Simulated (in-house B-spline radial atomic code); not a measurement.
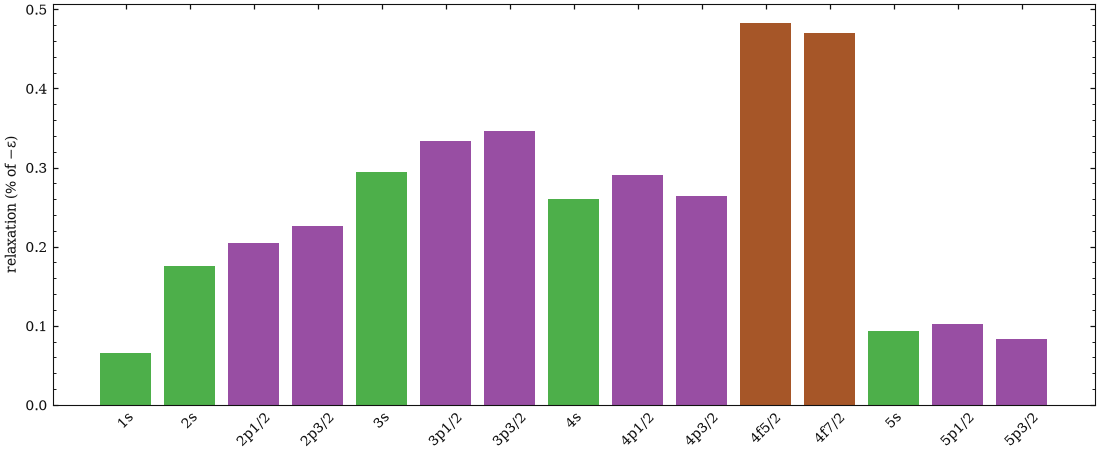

Lr³⁰⁺ (Z = 103, 73 electrons); electrons: [Xe] 4f14 5d5 (open shells shared over both j by 2j + 1). Theory: Dirac-Hartree-Fock, average of configuration, Fermi nucleus, basis-set limit (computed with an in-house B-spline radial code). One electron is taken from each of the shells shown in turn, and the ion is relaxed; bars are coloured by l. The plot shows the relaxation energy, Koopmans' value −ε less the difference of self-consistent energies, as a share of −ε.

**Which hole relaxes most as a share of −ε, and what are the binding energies?**

Among the shells shown the largest bar is that of 4f5/2. 1s: −ε = 155.1 keV, relaxed 155.0 keV, relaxation 101.9 eV (0.066 %); 2s: −ε = 31.21 keV, relaxed 31.16 keV, relaxation 54.9 eV (0.18 %); 2p1/2: −ε = 30.24 keV, relaxed 30.17 keV, relaxation 61.7 eV (0.20 %); 2p3/2: −ε = 23.40 keV, relaxed 23.35 keV, relaxation 52.9 eV (0.23 %); 3s: −ε = 8892 eV, relaxed 8865 eV, relaxation 26.2 eV (0.29 %); 3p1/2: −ε = 8441 eV, relaxed 8413 eV, relaxation 28.1 eV (0.33 %); 3p3/2: −ε = 6804 eV, relaxed 6781 eV, relaxation 23.5 eV (0.35 %); 4s: −ε = 3071 eV, relaxed 3063 eV, relaxation 8.00 eV (0.26 %).

Timing: 16 timed runs behind this needed 0.93 to 1.7 s of wall time each (median 1.1 s), on one thread (processor not recorded).
